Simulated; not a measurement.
## WO3 (P4/nmm): band gap by G0W0 on LDA

Wanted: the gap of WO3 (P4/nmm) with a many-body correction, and the time that it takes.

Method: LDA, then G0W0 on it, plane waves, PAW.

The database entry behind the starting cell lists a temperature of 1200 K, so it need not match the best structure at ambient conditions.

## (1) Starting point

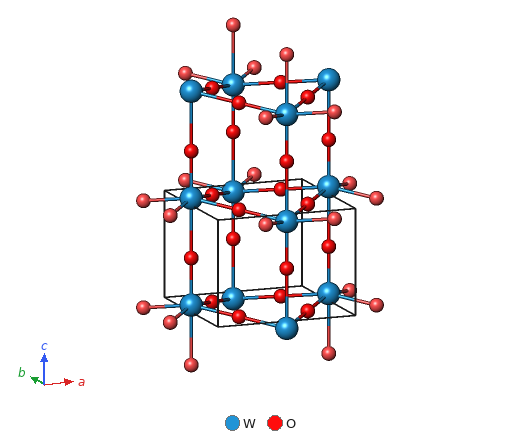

Start, viewed slightly off an axis; tungsten blue, oxygen red. 1×1×2 cells are drawn. Some periodic images of atoms are drawn too.

The cell and positions come from the Crystallography Open Database and are kept as given unless a step says otherwise. Spin-orbit coupling is left out unless a step names it. The default PAW set here is soft_2. Its files were made with PBE.

## (2) Bands along the symmetry lines

Levels along a band path and on the mesh show where this functional puts the band edges.

This step: DFT, LDA, plane waves, PAW.

Contents of input.yaml:

```yaml
crystal:
  lattice:
    - [5.3031, 0.0, 0.0]
    - [0.0, 5.3031, 0.0]
    - [0.0, 0.0, 3.9348]
  atoms:
    - { symbol: W, position: [0.5, 0.0, 0.9336] }
    - { symbol: W, position: [0.0, 0.5, 0.0664] }
    - { symbol: O, position: [0.25, 0.75, 0.0] }
    - { symbol: O, position: [0.75, 0.75, 0.0] }
    - { symbol: O, position: [0.75, 0.25, 0.0] }
    - { symbol: O, position: [0.25, 0.25, 0.0] }
    - { symbol: O, position: [0.5, 0.0, 0.494] }
    - { symbol: O, position: [0.0, 0.5, 0.506] }
kpoints:
  mp_grid: { grid: [4, 4, 6] }
  band_path:
    path:
      - [[0.0, 0.0, 0.0], [0.0, 0.5, 0.0], [0.5, 0.5, 0.0], [0.0, 0.0, 0.0], [0.0, 0.0, 0.5], [0.0, 0.5, 0.5], [0.5, 0.5, 0.5], [0.0, 0.0, 0.5]]
      - [[0.0, 0.5, 0.0], [0.0, 0.5, 0.5]]
      - [[0.5, 0.5, 0.0], [0.5, 0.5, 0.5]]
    npoints: 10
hamiltonian:
  xc: lda
scf:
  occupations: { method: fermi_dirac, width: 0.02 }
  n_extra_bands: 6
output:
  eigenvalues: true
  write_density: true
  write_potential: true
  elf: true
  volumetric_format: npy
```

On the command line:

```bash
> dft run input.yaml --threads 3 --pin off --max-ram 64512MiB --backend cuda --events-out ev --progress --plain --runs-dir out --devices 1 --max-vram 24GiB  # rebuilt from the run's record
```

Numbers of over 12 decimals in the logs are rounded to 6 here.

The log of the run:

```text
scf.n_extra_bands = 6 over 32 filled bands (N_el = 64.0): the run solves 38 bands
GPUs: using 1 of 1 available (devices: 1).
Engine: dft, x86_64-unknown-linux-gnu
Pseudopotentials: kind: paw
Pseudopotential: W, paw, valence charge 14, recommended cutoff 420 eV (normal), W.paw
Pseudopotential: O, paw, valence charge 6, recommended cutoff 420 eV (normal), O.paw
Functional definition: SPW92
  exchange = slater_x
  correlation = pw_c
device memory: the entry about to start is reckoned to put 1.6 GiB on a device that reports 62.5 GiB free (of which the cap on the GPU budget leaves the run 24.0 GiB)
GPU FFT provider: cuFFT
GPU libraries: cuBLAS 13.8.1, cuFFT 12.4.0, cuSOLVER 12.3.2
Crystal: 8 atoms, lattice volume = 110.658 Å³
Basis set: ecut = 420 eV, 2141 PW (Γ)
Bands: 38, of which v1, the nominal top of the filled ones, is band 32 counted from 1 (31 counted from 0)
Symmetry: 16 space group operations
Space group: P4/nmm (ITA 129), of the structure as read, at distance tolerance 4.8e-5 Å
k-points: 24 of 96
Non-local potential: W, projectors of the file, l = 0: 3, l = 1: 2, l = 2: 2, l = 3: 1
Non-local potential: O, projectors of the file, l = 0: 2, l = 1: 2, l = 2: 1
PAW form: soft (Blöchl's): semilocal exchange-correlation on the pseudo side does not see the compensation charge
PAW frozen core: W, regenerated for the run's functional, and the local potential with it (the file was generated under x = pbe(κ = 0.804, μ = 0.219515), c = pbe(β = 0.066725))
PAW frozen core: O, regenerated for the run's functional, and the local potential with it (the file was generated under x = pbe(κ = 0.804, μ = 0.219515), c = pbe(β = 0.066725))
PAW one-centre angular grid: W, 590 points (default); XC on 64 Gauss nodes
PAW one-centre angular grid: O, 110 points (default); XC on 64 Gauss nodes
Initial density: superposition of atomic densities (neutral atoms: chi_scale 0, normalization atom), corrected by the library's trained network
Initial wavefunctions: pseudopotential atomic-orbital guess
GPU buffer pool allocated for 34992 grid points (all kernels)
GPU transforms: local potential and band sums: pruned to the plane-wave sphere, on 36×36×27
Functional: x = slater, c = lda
SCF iter   1: F=—  HF=-23593.504415 eV  |F-HF|=—  |Δ(HF+E_count)|=         —  Δρ=1.92e-2  dr2=3.97e-1  ethr=1.77e-3  ⟨swp⟩=6.2  Hψ=3607  notcnv=0
preconditioner: auto → Resta (q_TF=auto, 2.490 Å⁻¹)  ε∞=6.4  [insulator: Δε(μ)=0.213 eV  Ē_g=10.496 eV  σ=0.020 eV  W_gap=0.99  n_scr=30 (ndim 8)  ℏωp=24.5 eV  f_vac=0.199  D(μ)=0.05/eV (n_scr^D=0)  ε∞_Penn≈6.4]
SCF iter   2: F=—  HF=-23593.427653 eV  |F-HF|=—  |Δ(HF+E_count)|=   7.68e-2  Δρ=6.98e-3  dr2=3.90e-2  ethr=6.21e-4  ⟨swp⟩=2.0  Hψ=1646  notcnv=0  defer=24
SCF iter   3: F=—  HF=-23593.419663 eV  |F-HF|=—  |Δ(HF+E_count)|=   7.99e-3  Δρ=2.29e-3  dr2=3.63e-3  ethr=6.10e-5  ⟨swp⟩=2.0  Hψ=1449  notcnv=0  defer=24
SCF iter   4: F=—  HF=-23593.418952 eV  |F-HF|=—  |Δ(HF+E_count)|=   7.11e-4  Δρ=1.02e-3  dr2=1.08e-3  ethr=5.67e-6  ⟨swp⟩=2.2  Hψ=1591  notcnv=0  defer=24
SCF iter   5: F=—  HF=-23593.418873 eV  |F-HF|=—  |Δ(HF+E_count)|=   7.90e-5  Δρ=2.25e-4  dr2=6.83e-5  ethr=1.69e-6  ⟨swp⟩=2.0  Hψ=1305  notcnv=0  defer=24
SCF iter   6: F=—  HF=-23593.418935 eV  |F-HF|=—  |Δ(HF+E_count)|=   6.23e-5  Δρ=7.69e-5  dr2=1.22e-5  ethr=1.07e-7  ⟨swp⟩=2.5  Hψ=1640  notcnv=0  defer=23
SCF iter   7: F=—  HF=-23593.418939 eV  |F-HF|=—  |Δ(HF+E_count)|=   3.92e-6  Δρ=3.02e-5  dr2=1.57e-6  ethr=1.90e-8  ⟨swp⟩=2.6  Hψ=1262  notcnv=0  defer=23
SCF iter   8: F=-23593.418941 eV  HF=-23593.418941 eV  |F-HF|=5.83e-8  |Δ(HF+E_count)|=   1.45e-6  Δρ=5.85e-6  dr2=3.98e-8  ethr=1.56e-10  ⟨swp⟩=6.4  Hψ=3105  notcnv=0
SCF 1 converged in 8 iterations: F = -23593.418941 eV  dr2 = 3.98e-8
  greatest PAW one-centre occupation: 1.000 electrons in one spin orbital (limit 2), on the W atom at site 1 (counted from 0), in its partial waves of l = 0
device memory: the entry about to start is reckoned to put 4.3 GiB on a device that reports 62.5 GiB free (of which the cap on the GPU budget leaves the run 24.0 GiB)
NSCF: frozen V_eff on 93 k-points, pencils in batches of 32, up to order 168
SCF converged after 8 iterations
Free energy (F): -23593.418941 eV
Harris-Foulkes:  -23593.418941 eV  (|F-HF|=5.83e-8)
Internal energy: -23593.418941 eV  (E = F + TS)
E sigma→0 (E₀):  -23593.418941 eV
Entropy (-TS):   -0.000000 eV (-0.000 meV/atom)
Fermi energy:    6.089423 eV
--- Per-component energies (eV) ---
  E_band       = -721.020726
  E_kinetic    = 1935.367335
  E_local      = -5477.020879  (includes V_loc(G=0)·N_el)
  E_nonlocal   = 306.885933
  E_hartree    = 2009.561345
  E_xc         = -957.213071
  E_vxc        = -1026.768285  (∫ρ·V_xc dr)
  E_paw        = -17500.448367  (= ΣΔE_a)
  E_vpaw       = -478.622630  (= ΣTr[D̂ρ^β])
  E_aug_tail   = 0.015075  (compensation charges beyond the density's cutoff)
  E_ewald      = -3911.714148
  E_core_change = 1.147835  (= ΣΔE_core)
  E_smearing   = -0.000000  (= −TS)
  E_closure    = 0.000000  (closes the sum)
  Σ components = -23593.418941   (vs F -23593.418941, Δ=0.00e0)
--- Band table (eV; the first three rows and the last of 24) ---
  k-point 0: bands = [... 28 lower, 4.5824, 4.6656, 4.6656, 5.8220, 6.3465, 7.3678, 7.3678, 10.7608, ... 2 higher]
  k-point 1: bands = [... 28 lower, 4.5210, 4.6671, 4.6671, 5.8245, 6.3501, 8.0085, 8.0085, 10.9111, ... 2 higher]
  k-point 2: bands = [... 28 lower, 4.6551, 5.1634, 5.1634, 5.8276, 6.3567, 9.1538, 9.1538, 11.2313, ... 2 higher]
  k-point 23: bands = [... 28 lower, 3.9571, 3.9571, 5.4404, 5.4404, 9.7270, 9.7270, 9.8805, 9.8805, ... 2 higher]
```

Run time: 5.8 s. Hardware: 1 × NVIDIA H100 80GB HBM3 (shared by 3 runs) with 3 threads of AMD EPYC 7R13 (Zen 3), shared host; peak memory 1 GiB.

This step gave:

| Item | Value |
| --- | --- |
| filled bands | 32 |
| gap | 0.5169 eV |
| valence top at | Z |
| conduction bottom at | Γ |
| least direct gap | 0.5244 eV |

Over mesh and path the gap is 0.517 eV, from k = (0.000, 0.000, 0.500) to k = Γ. The least direct gap found is 0.524 eV, at k = Γ.

Electronic bands along the path, in eV, zero at the top of the highest nominally filled band:

```csv
point,band 29,band 30,band 31,band 32,band 33,band 34,band 35,band 36
Γ,-1.25,-1.16,-1.16,-0.01,0.52,1.54,1.54,4.93
X,-2.02,-2.02,-0.82,-0.82,3.12,3.12,3.46,3.46
M,-1.65,-1.65,-1.48,-1.48,1.69,1.69,4.06,4.06
Γ,-1.25,-1.16,-1.16,-0.01,0.52,1.54,1.54,4.93
Z,-1.17,-0.36,-0.36,0.00,0.53,3.87,3.87,5.40
R,-0.89,-0.89,-0.67,-0.67,3.38,3.38,4.52,4.52
A,-1.87,-1.87,-0.39,-0.39,3.90,3.90,4.05,4.05
Z,-1.17,-0.36,-0.36,0.00,0.53,3.87,3.87,5.40
jump to X,-2.02,-2.02,-0.82,-0.82,3.12,3.12,3.46,3.46
R,-0.89,-0.89,-0.67,-0.67,3.38,3.38,4.52,4.52
jump to M,-1.65,-1.65,-1.48,-1.48,1.69,1.69,4.06,4.06
A,-1.87,-1.87,-0.39,-0.39,3.90,3.90,4.05,4.05
```

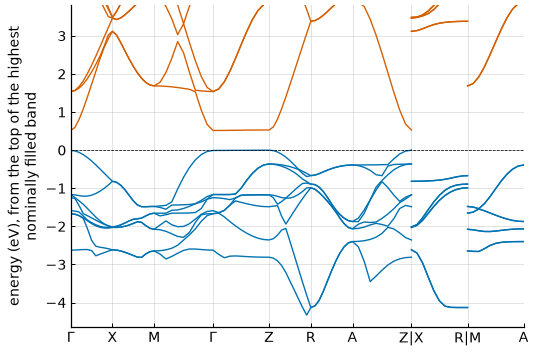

Electronic bands along the path; lines of filled and empty bands in two colours.

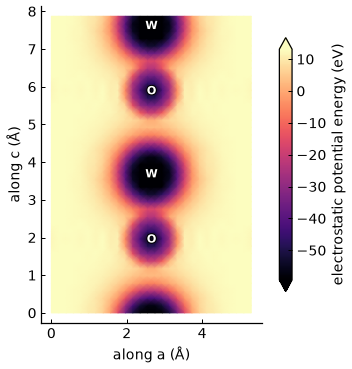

Electrostatic potential energy in the ac plane at fractional y = 0.000, with atoms of W and O within 0.2 Å of it. With pseudopotentials it is smooth inside the atoms' cores, unlike the true potential.

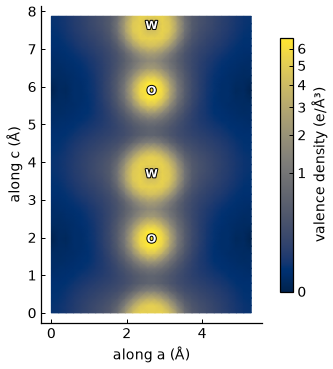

Valence density in the ac plane at fractional y = 0.000, with atoms of W and O within 0.2 Å of it. It is the smooth field of the valence electrons, not physical close to the nuclei. The colour scale is stretched toward low values.

## (3) G0W0 on the 4×4×4 mesh

G0W0 replaces the xc potential by a self-energy built once from the orbitals of the start. Levels are corrected in the window of bands that the input names, at points of the mesh.

This step: G0W0 on LDA, plane waves, PAW.

input.yaml, the sections that differ from step 2:

```yaml
kpoints:
  mp_grid: { grid: [4, 4, 4] }
scf:
  occupations: { method: fixed }
gw:
  n_empty_bands: 993
  ecut_chi: 250.0
  qp_bands: [v2, c2]
  qp_kpoints: band_edges
  screening: { model: contour_deformation }
# crystal, hamiltonian: as in step 2
# output: removed
```

The log of the run:

```text
GPUs: using 1 of 1 available (devices: 1).
[...]
GPU FFT provider: cuFFT
GPU libraries: cuBLAS 13.8.1, cuFFT 12.4.0, cuSOLVER 12.3.2
Crystal: 8 atoms, lattice volume = 110.658 Å³
Basis set: ecut = 420 eV, 2141 PW (Γ)
Bands: 40, of which v1, the nominal top of the filled ones, is band 32 counted from 1 (31 counted from 0)
Symmetry: 16 space group operations
[...]
k-points: 18 of 64
[...]
GPU buffer pool allocated for 34992 grid points (all kernels)
[...]
SCF iter   1: F=—  HF=-23593.489185 eV  |F-HF|=—  |Δ(HF+E_count)|=         —  Δρ=1.90e-2  dr2=3.90e-1  ethr=1.77e-3  ⟨swp⟩=4.8  Hψ=2593  notcnv=0  defer=98
[...]
SCF iter   8: F=-23593.404395 eV  HF=-23593.404395 eV  |F-HF|=4.51e-8  |Δ(HF+E_count)|=   1.31e-6  Δρ=5.96e-6  dr2=4.17e-8  ethr=1.56e-10  ⟨swp⟩=9.3  Hψ=2854  notcnv=0
SCF 1 converged in 8 iterations: F = -23593.404395 eV  dr2 = 4.17e-8
[...]
NSCF: frozen V_eff on 18 k-points
the band table was solved once the SCF had ended and its energy, with any forces and stress, was formed, with the checks that follow a solve (2672 applications of the Hamiltonian). They found nothing against the state; the energy, forces and stress were not computed again (output.eigenvalues in the input reference)
[...]
G₀W₀ screening: q 1/18
[... further progress lines ...]
SCF converged after 8 iterations
Free energy (F): -23593.404395 eV
[...]
Internal energy: -23593.404395 eV  (E = F + TS)
E sigma→0 (E₀):  -23593.404395 eV
Fermi energy:    5.828319 eV
[...]
--- Band table (eV; the first three rows and the last of 18) ---
  k-point 0: bands = [... 28 lower, 4.5814, 4.6645, 4.6645, 5.8208, 6.3448, 7.3671, 7.3671, 10.7594, ... 4 higher]
  k-point 1: bands = [... 28 lower, 4.6465, 4.8331, 4.8331, 5.8251, 6.3518, 8.5945, 8.5945, 11.0510, ... 4 higher]
  k-point 2: bands = [... 28 lower, 4.6568, 5.4699, 5.4699, 5.8283, 6.3579, 9.7023, 9.7023, 11.2276, ... 4 higher]
  k-point 17: bands = [... 28 lower, 3.9565, 3.9565, 5.4428, 5.4428, 9.7279, 9.7279, 9.8790, 9.8790, ... 4 higher]
--- G₀W₀: contour deformation, 8 samples at zero and on the imaginary axis and 1 off it, 64 q-points, 993 empty bands' worth ---
  eigenvalues of the whole cell's RPA ε∞ on this k-mesh (on a slab, of 1 + 4πα/V) = 4.6449, 9.2249, 9.2249; static W/v taken at q = 0 is 0.140444
  bands read: the sum over 1025 bands ends inside a degenerate multiplet in 10 slots, whose members it reads at an even weight; the widest, k=2: bands 1025 to 1026 (counted from 1) at 1/2 each
  gw.qp_kpoints: band_edges: 11 of 18 stored k-points solved, in 1 pass; an edge of the gap read off the rows below is read off those points alone
    valence top: of the k-points left out ik 10 came nearest to being solved in a further pass, in band 32 (counted from 1, as in the quasiparticle table): it holds the edge there only if its correction is more favourable than any solved in that band by at least 0.652 eV; those differ by 0.084 eV
    conduction bottom: of the k-points left out ik 12 came nearest to being solved in a further pass, in band 33 (counted from 1, as in the quasiparticle table): it holds the edge there only if its correction is more favourable than any solved in that band by at least 1.661 eV; those differ by 0.199 eV
    ik  band        ε_KS         Σx   Σc(E_QP)       V_xc       Z   E_QP_lin       E_QP  E_QP is
     0    31      4.6645   -25.8222     4.1831   -21.2424  0.6861     4.2616     4.2679  root
     0    32      5.8208   -26.3442     4.3285   -21.6371  0.6903     5.4379     5.4422  root
     0    33      6.3448   -15.5032    -4.3209   -20.5007  0.7713     7.0316     7.0213  root
     0    34      7.3671   -15.5329    -4.2426   -20.5665  0.7606     8.1737     8.1580  root
     1    31      4.8331   -25.5409     4.3534   -20.7294  0.6867     4.3676     4.3750  root
     1    32      5.8251   -26.3592     4.3344   -21.6459  0.6903     5.4419     5.4463  root
     1    33      6.3518   -15.4867    -4.3292   -20.4930  0.7712     7.0392     7.0289  root
     1    34      8.5945   -16.5338    -4.4483   -21.7934  0.7401     9.4250     9.4057  root
     2    31      5.4699   -26.2379     4.2717   -21.5132  0.6947     5.0105     5.0169  root
     2    32      5.8283   -26.3729     4.3380   -21.6570  0.6902     5.4462     5.4505  root
     2    33      6.3579   -15.4639    -4.3361   -20.4773  0.7712     7.0455     7.0351  root
     2    34      9.7023   -17.2309    -4.9010   -22.9813  0.7175    10.5784    10.5516  root
     3    31      4.6474   -25.3867     4.3328   -20.6730  0.6759     4.2605     4.2666  root
     3    32      5.5433   -26.0667     4.3497   -21.3324  0.6876     5.1537     5.1586  root
     3    33      7.5556   -16.4889    -4.0835   -21.2247  0.7471     8.2186     8.2078  root
     3    34      7.8807   -15.9378    -4.2751   -20.9954  0.7529     8.6794     8.6632  root
     4    31      4.8597   -25.5771     4.3441   -20.7918  0.6856     4.4116     4.4185  root
     4    32      5.5502   -26.0945     4.3616   -21.3480  0.6875     5.1604     5.1653  root
     4    33      7.5500   -16.4296    -4.1005   -21.1840  0.7475     8.2146     8.2038  root
     4    34      8.8439   -16.2728    -4.6225   -21.7096  0.7389     9.6793     9.6582  root
     5    31      5.3993   -26.1778     4.2884   -21.4355  0.6941     4.9389     4.9455  root
     5    32      5.5511   -26.1026     4.3730   -21.3442  0.6873     5.1608     5.1657  root
     5    33      7.5522   -16.4094    -4.1063   -21.1695  0.7475     8.2167     8.2059  root
     5    34      9.8410   -16.9260    -5.0474   -22.8188  0.7171    10.7132    10.6863  root
     9    31      4.3975   -25.9229     4.4141   -21.0512  0.6888     3.9322     3.9400  root
     9    32      5.1179   -25.4805     4.2951   -20.8027  0.6838     4.7300     4.7353  root
     9    33      7.4495   -15.7152    -4.2040   -20.7067  0.7581     8.2526     8.2370  root
     9    34      8.3814   -17.0081    -4.2780   -21.9585  0.7298     9.0677     9.0538  root
    11    31      5.1599   -25.6410     4.3965   -20.8528  0.6830     4.7628     4.7683  root
    11    32      5.4505   -26.2330     4.2900   -21.4843  0.6946     4.9853     4.9918  root
    11    33      8.3697   -16.8981    -4.2913   -21.8612  0.7304     9.0554     9.0414  root
    11    34      9.7140   -17.2250    -4.9159   -22.9908  0.7175    10.5911    10.5639  root
    14    31      5.3490   -26.1392     4.3121   -21.3655  0.6938     4.8804     4.8873  root
    14    32      5.3490   -26.1392     4.3121   -21.3655  0.6938     4.8804     4.8873  root
    14    33      9.5715   -16.8689    -5.0517   -22.6335  0.7069    10.3038    10.2843  root
    14    34      9.5715   -16.8689    -5.0517   -22.6335  0.7069    10.3038    10.2843  root
    15    31      4.3535   -26.0685     4.3930   -21.2175  0.6897     3.8876     3.8955  root
    15    32      4.3535   -26.0685     4.3930   -21.2175  0.6897     3.8876     3.8955  root
    15    33      7.5159   -15.7079    -4.2622   -20.7682  0.7573     8.3303     8.3139  root
    15    34      7.5159   -15.7079    -4.2622   -20.7682  0.7573     8.3303     8.3139  root
    17    31      5.4428   -26.2231     4.2954   -21.4671  0.6945     4.9755     4.9822  root
    17    32      5.4428   -26.2231     4.2954   -21.4671  0.6945     4.9755     4.9822  root
    17    33      9.7279   -17.1731    -4.9329   -22.9577  0.7174    10.6068    10.5795  root
    17    34      9.7279   -17.1731    -4.9329   -22.9577  0.7174    10.6068    10.5795  root
```

Run time: 86 s. Hardware: 1 × NVIDIA H100 80GB HBM3 (shared by 3 runs) with 3 threads; peak memory 4.7 GiB.

This step gave:

| Item | Value |
| --- | --- |
| bands summed | 1025 |
| RPA ε∞ on this mesh (eigenvalues) | 4.645, 9.225, 9.225 |
| plane waves in the screening matrix | 979 |
| q-points in the mesh | 64 |
| G0W0 gap over the corrected points | 1.571 eV |
| k of the valence top | 0, 0, -0.5 |
| k of the conduction bottom | 0, 0, 0 |
| starting gap on the mesh | 0.5165 eV |
| Z at the valence top | 0.6902 |
| Z at the conduction bottom | 0.7713 |
| least direct G0W0 gap over the corrected points | 1.579 eV |

Over 11 of 18 irreducible mesh points the G0W0 gap is 1.571 eV, from k = (0.000, 0.000, -0.500) to k = Γ. The LDA gap of this run on the mesh is 0.516 eV. The two states that bound the G0W0 gap lie that far apart at the start, so the correction of the gap is 1.571 − 0.516 = +1.055 eV. The start of this run differs from the step before in mesh (4×4×6 and 4×4×4).

Labels follow the order of the start: v1 is the top filled band, c1 the lowest empty one; levels that stay degenerate share a row, the window can cut a multiplet, doubted levels are not marked in this list, bands outside the window were not corrected, and the list may be a part of the corrected levels. The levels before and after the correction (eV, zero at the valence-band top of each column):

```csv
,conduction bottom,valence top
Kohn-Sham,0.52,0.00
G0W0,1.57,0.00
```

```csv
,level,occupation,energy (eV)
Kohn-Sham,Γ v2,2,-1.164
Kohn-Sham,Γ v1,2,-0.008
Kohn-Sham,Γ c1,0,0.516
Kohn-Sham,Γ c2,0,1.539
Kohn-Sham,(0 0 -0.5) v2,2,-0.358
Kohn-Sham,(0 0 -0.5) v1,2,0.000
Kohn-Sham,(0 0 -0.5) c1,0,0.530
Kohn-Sham,(0 0 -0.5) c2,0,3.874
G0W0,Γ v2,2,-1.183
G0W0,Γ v1,2,-0.008
G0W0,Γ c1,0,1.571
G0W0,Γ c2,0,2.708
G0W0,(0 0 -0.5) v2,2,-0.434
G0W0,(0 0 -0.5) v1,2,0.000
G0W0,(0 0 -0.5) c1,0,1.585
G0W0,(0 0 -0.5) c2,0,5.101
```

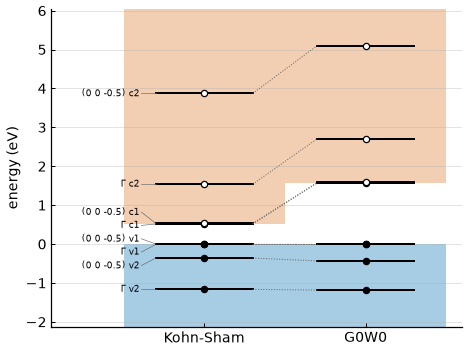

Levels before and after the correction. Shaded: valence and conduction bands. Filled marks are occupied levels, open marks empty ones.

The parts of the quasiparticle energy for the two states that bound the G0W0 gap, in eV on the run's own scale (QP = start + Σx + Σc − Vxc, with Σc at the quasiparticle energy):

```csv
edge,k,band,start,Σx,Σc,Vxc,Z,QP
valence top,"(0.000, 0.000, -0.500)",32,5.828,−26.373,4.338,−21.657,0.690,5.450
conduction bottom,Γ,33,6.345,−15.503,−4.321,−20.501,0.771,7.021
```

[end of part 1 of 2]

[Paths, hosts, dates, memory and timing lines, banners, echoed tables and standing remarks are left out of the program output.]

[Logs are printed without paths, hosts, clocks, repeated set-up lines and the standing remarks that a program may print on its own settings, such as how far it seeks lower states.]

[Runs of the session that timed out or met a known fault of the program may be left out.]

[Cells called generated may have been cut or substituted from an entry of the Crystallography Open Database or the Materials Project.]

[Hosts, paths, dates, database ids (printed as entryN), source tags and the programs' standing remarks are cut or masked in the printed files.]

[Where an RPA ε∞ is given, it is that of the G0W0 mesh and is not shown converged in it. Names of k-points follow the symmetry that the program found, which can be lower than the space group named. Band edges on a path are those of the sampled points; other points can move an edge, and change direct to indirect where valleys lie close.]

[Hybrid gaps are those of their k-mesh and are not shown converged in it.]
